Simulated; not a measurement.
# Real and imaginary parts of ε for BaZrO₃

BaZrO₃ in the cubic space group Pm3̄m, with a = 4.191 Å. The program computed the response with PBE, for independent particles, on a mesh of 8 × 8 × 8 k-points, with Gaussian lines of 0.17 eV full width.

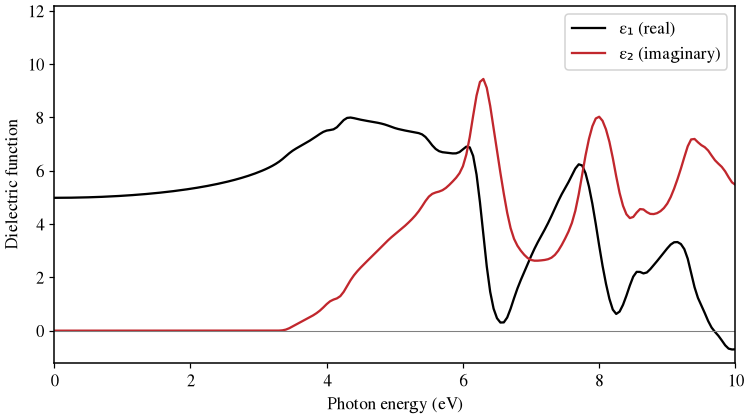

The curve of ε₁ starts from ε∞ = 4.99, which gives a refractive index of 2.23 for light well below the gap. ε₂ is largest at 6.3 eV, where it reaches 9.45, with further clear peaks at 8.0 and 9.4 eV. ε₁ turns negative at 9.7 eV. The smallest vertical gap on the mesh is 3.43 eV.

Small bumps, above all near the onset, can be left over from the k-mesh. The attraction between electron and hole is left out; it would move strength to lower energies. Local fields are left out too. Since PBE tends to underestimate gaps, a measured spectrum probably starts at higher energy, and what the run absorbs below the true gap is an error of the functional.

Measured cost: 14 s on 4 threads of Arm Neoverse V2, shared host (SCF and optical response, PBE, BaZrO3, 5 atoms, k-mesh 5×5×5, cutoff 420 eV, dense mesh 8×8×8).
